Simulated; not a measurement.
# Single-point calculation, with input and output: Ca₃Mg

Ca₃Mg (4 atoms in the cell), computed with DFT PBEsol, scalar-relativistic, plane waves, PAW, no spin polarisation.

The structure derives from a Materials Project entry. Figures and captions count atoms from 1; the log counts them from 0 in places.

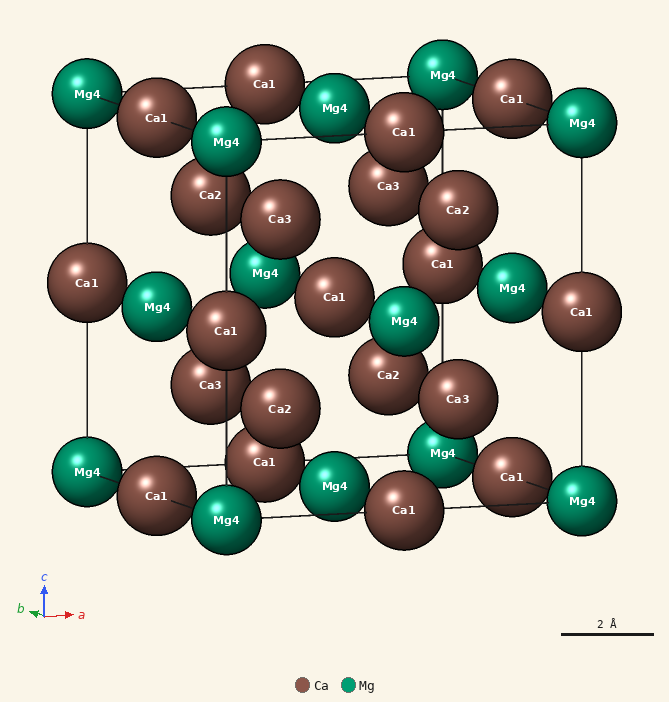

*The structure (spheres-only view of the cell 4 times as large as that of the calculation, set on its symmetry axes, seen slightly off an axis; atoms are numbered from 1 in the order of the input).*

### Input
```yaml
crystal:
  lattice:
    - [0.0, 4.159925, 4.159925]
    - [4.159925, 0.0, 4.159925]
    - [4.159925, 4.159925, 0.0]
  atoms:
    - { symbol: Ca, position: [0.5, 0.5, 0.5] }
    - { symbol: Ca, position: [0.25, 0.25, 0.25] }
    - { symbol: Ca, position: [0.75, 0.75, 0.75] }
    - { symbol: Mg, position: [0.0, 0.0, 0.0] }
basis:
  ecutwfc: 420
  fft_grid_basis: typed
kpoints:
  mp_grid: { grid: [8, 8, 8] }
hamiltonian:
  xc: pbesol
  pseudopotentials: { kind: paw }
scf:
  occupations: { method: gaussian, width: 0.05 }
output:
  forces: true
  stress: true
  eigenvalues: true
  bader: true
  write_density: true
  volumetric_format: npy
```

Hardware: 1 thread of Arm Neoverse N1, 98 GiB of memory available, shared host.

Command:
```bash
dft run input.yaml --threads 1 --pin off --max-ram 2560MiB --backend cpu --events-out ev --progress --plain --runs-dir out
```

### What the program printed
```
Engine: dft, aarch64-unknown-linux-gnu
Pseudopotentials: kind: paw
Pseudopotential: Ca, paw, valence charge 10, recommended cutoff 420 eV (normal), Ca.paw
Pseudopotential: Mg, paw, valence charge 10, recommended cutoff 420 eV (normal), Mg.paw
Functional definition: PBEsol
  exchange = pbesol_x
  correlation = pbesol_c
Crystal: 4 atoms, lattice volume = 143.975 Å³
Basis set: ecut = 420 eV, 2741 PW (Γ), exchange–correlation on 80×80×80 points (8 copies of the dense FFT grid, shifted against one another)
Bands: 24, of which v1, the nominal top of the filled ones, is band 20 counted from 1 (19 counted from 0)
Symmetry: 48 space group operations
Space group: Fm-3m (ITA 225), of the structure as read, at distance tolerance 5.2e-5 Å
k-points: 29 of 512
Non-local potential: Ca, projectors of the file, l = 0: 3, l = 1: 2, l = 2: 2
Non-local potential: Mg, projectors of the file, l = 0: 3, l = 1: 2, l = 2: 1
PAW form: soft (Blöchl's): semilocal exchange-correlation on the pseudo side does not see the compensation charge
PAW frozen core: Ca, regenerated for the run's functional, and the local potential with it (the file was generated under x = pbe(κ = 0.804, μ = 0.2195149727645171), c = pbe(β = 0.06672455060314922))
PAW frozen core: Mg, regenerated for the run's functional, and the local potential with it (the file was generated under x = pbe(κ = 0.804, μ = 0.2195149727645171), c = pbe(β = 0.06672455060314922))
PAW one-centre angular grid: Ca, 110 points (default); XC on 64 Gauss nodes
PAW one-centre angular grid: Mg, 110 points (default); XC on 64 Gauss nodes
Initial density: superposition of atomic densities (neutral atoms: chi_scale 0, normalization atom), corrected by the library's trained network
Initial wavefunctions: pseudopotential atomic-orbital guess
Functional: x = pbesol(κ = 0.804, μ = 0.12345679012345678), c = pbesol(β = 0.046)
SCF iter   1: F=—  HF=-7293.246162 eV  |F-HF|=—  |Δ(HF+E_count)|=         —  Δρ=1.93e-3  dr2=4.77e-3  ethr=1.77e-3  ⟨swp⟩=8.2  Hψ=3852  notcnv=0
preconditioner: auto → Kerker (q_TF=auto, 2.204 Å⁻¹)  [metal: Δε(μ)=0.033 eV  Ē_g=2.403 eV  σ=0.050 eV  W_gap=0.36  n_scr=26 (ndim 8)  ℏωp=8.8 eV  f_vac=0.000  D(μ)=8.65/eV (n_scr^D=88)]
SCF iter   2: F=—  HF=-7293.245054 eV  |F-HF|=—  |Δ(HF+E_count)|=   1.11e-3  Δρ=9.40e-4  dr2=1.19e-3  ethr=1.19e-5  ⟨swp⟩=2.9  Hψ=1631  notcnv=0
SCF iter   3: F=—  HF=-7293.244714 eV  |F-HF|=—  |Δ(HF+E_count)|=   3.40e-4  Δρ=2.55e-4  dr2=1.34e-4  ethr=2.99e-6  ⟨swp⟩=2.0  Hψ=1272  notcnv=0
SCF iter   4: F=—  HF=-7293.244691 eV  |F-HF|=—  |Δ(HF+E_count)|=   2.34e-5  Δρ=1.04e-4  dr2=2.91e-5  ethr=3.35e-7  ⟨swp⟩=2.1  Hψ=910  notcnv=0
SCF iter   5: F=—  HF=-7293.244676 eV  |F-HF|=—  |Δ(HF+E_count)|=   1.42e-5  Δρ=4.01e-5  dr2=3.47e-6  ethr=7.27e-8  ⟨swp⟩=2.0  Hψ=1245  notcnv=0
SCF iter   6: F=-7293.244675 eV  HF=-7293.244675 eV  |F-HF|=3.36e-8  |Δ(HF+E_count)|=   1.25e-6  Δρ=5.82e-6  dr2=6.08e-8  ethr=2.50e-10  ⟨swp⟩=4.9  Hψ=3332  notcnv=0
SCF 1 converged in 6 iterations: F = -7293.244675 eV  dr2 = 6.08e-8
  greatest PAW one-centre occupation: 1.000 electrons in one spin orbital (limit 2), on the Mg atom at site 3 (counted from 0), in its partial waves of l = 0
SCF converged after 6 iterations
Free energy (F): -7293.244675 eV
Harris-Foulkes:  -7293.244675 eV  (|F-HF|=3.36e-8)
Internal energy: -7293.233702 eV  (E = F + TS)
E sigma→0 (E₀):  -7293.239188 eV
Entropy (-TS):   -0.010974 eV (-2.743 meV/atom)
Fermi energy:    5.098279 eV
--- Per-component energies (eV) ---
  E_band       = -871.432258
  E_kinetic    = 901.544024
  E_local      = -4186.872899  (includes V_loc(G=0)·N_el)
  E_nonlocal   = 290.643883
  E_hartree    = 1443.198911
  E_xc         = -430.870002
  E_vxc        = -541.076612  (∫ρ·V_xc dr)
  E_paw        = -2791.840137  (= ΣΔE_a)
  E_vpaw       = -222.072176  (= ΣTr[D̂ρ^β])
  E_aug_tail   = -0.000021  (compensation charges beyond the density's cutoff)
  E_ewald      = -2519.452706
  E_core_change = 0.415245  (= ΣΔE_core)
  E_smearing   = -0.010974  (= −TS)
  E_closure    = 0.000000  (closes the sum)
  Σ components = -7293.244675   (vs F -7293.244675, Δ=0.00e0)
--- Forces (eV/Å), atoms counted from 1 ---
  atom   1  Ca     0.00000000    -0.00000000     0.00000000
  atom   2  Ca     0.00000000     0.00000000     0.00000000
  atom   3  Ca     0.00000000     0.00000000    -0.00000000
  atom   4  Mg     0.00000000    -0.00000000     0.00000000
  max |Σ_I F_I| component: 4.34e-18 eV/Å
--- Stress (GPa, compression-positive) ---
       -0.682658      -0.000000      -0.000000
       -0.000000      -0.682658      -0.000000
       -0.000000      -0.000000      -0.682658
  P = ⅓ Tr σ = -0.6827 GPa (-6.827 kbar)
--- Band table (eV; the first three rows and the last of 29) ---
  k-point 0: bands = ["-70.3499", "-37.2897", "-37.2897", "-37.2897", "-36.6034", "-36.4725", "-36.4693", "-17.7090", "-17.7090", "-17.7090", "-17.5668", "-17.5668", "-17.5668", "-17.5126", "-17.5126", "-17.5126", "0.5956", "5.2421", "5.2421", "5.2421", "5.5512", "5.5512", "6.1007", "6.1007"]
  k-point 1: bands = ["-70.3499", "-37.2897", "-37.2897", "-37.2897", "-36.6031", "-36.4725", "-36.4695", "-17.7107", "-17.7107", "-17.7098", "-17.5645", "-17.5645", "-17.5612", "-17.5178", "-17.5132", "-17.5132", "0.7092", "4.8574", "5.1943", "5.1943", "5.6300", "5.6300", "6.0000", "6.1315"]
  k-point 2: bands = ["-70.3499", "-37.2897", "-37.2897", "-37.2897", "-36.6024", "-36.4727", "-36.4702", "-17.7146", "-17.7146", "-17.7106", "-17.5589", "-17.5589", "-17.5487", "-17.5305", "-17.5150", "-17.5150", "1.0421", "4.0562", "5.1195", "5.1195", "5.7795", "5.7795", "5.8513", "6.2294"]
  k-point 28: bands = ["-70.3499", "-37.2897", "-37.2897", "-37.2897", "-36.6006", "-36.4723", "-36.4723", "-17.7340", "-17.7115", "-17.7115", "-17.5732", "-17.5292", "-17.5291", "-17.5273", "-17.5273", "-17.5263", "2.6496", "3.5202", "3.5202", "3.6859", "5.7762", "6.1600", "6.1600", "6.4818"]
--- Bader charges: 4 sites ---
  site symbol  charge [e]  shift [e]
     0     Ca      0.3598     0.0000
     1     Ca      0.8390     0.0000
     2     Ca      0.8390     0.0000
     3     Mg     -2.0378     0.0000
  estimated error of the sums over rays = 6.1e-4 e
```

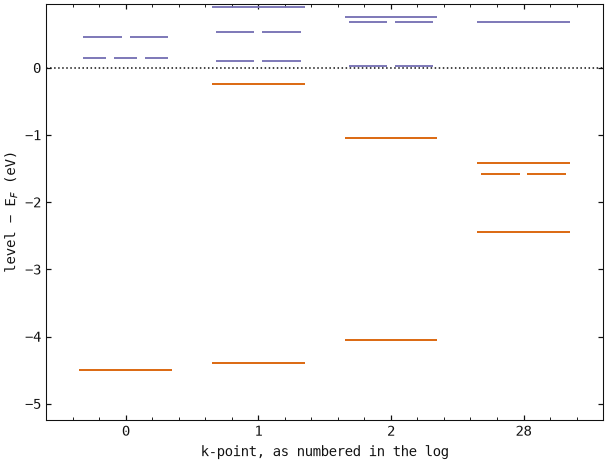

*Kohn–Sham levels near the Fermi level (dotted) at the few k-points that the log prints; levels within 0.02 eV of each other stand side by side.*

The system is metallic on the full mesh.

### Results in brief

| quantity | value |
| --- | --- |
| outcome | converged |
| space group (tolerance 0.01 Å) | Fm-3m (225) |
| electrons treated | 40 |
| free energy | −7293.2447 eV |
| Fermi energy | 5.098 eV |
| gap on the k-point mesh | none (metallic) |
| pressure | −0.68 GPa |
| largest force (length of the vector) | under 0.001 eV/Å |
| wall time | 37 s |
| peak memory | 0.37 GiB |
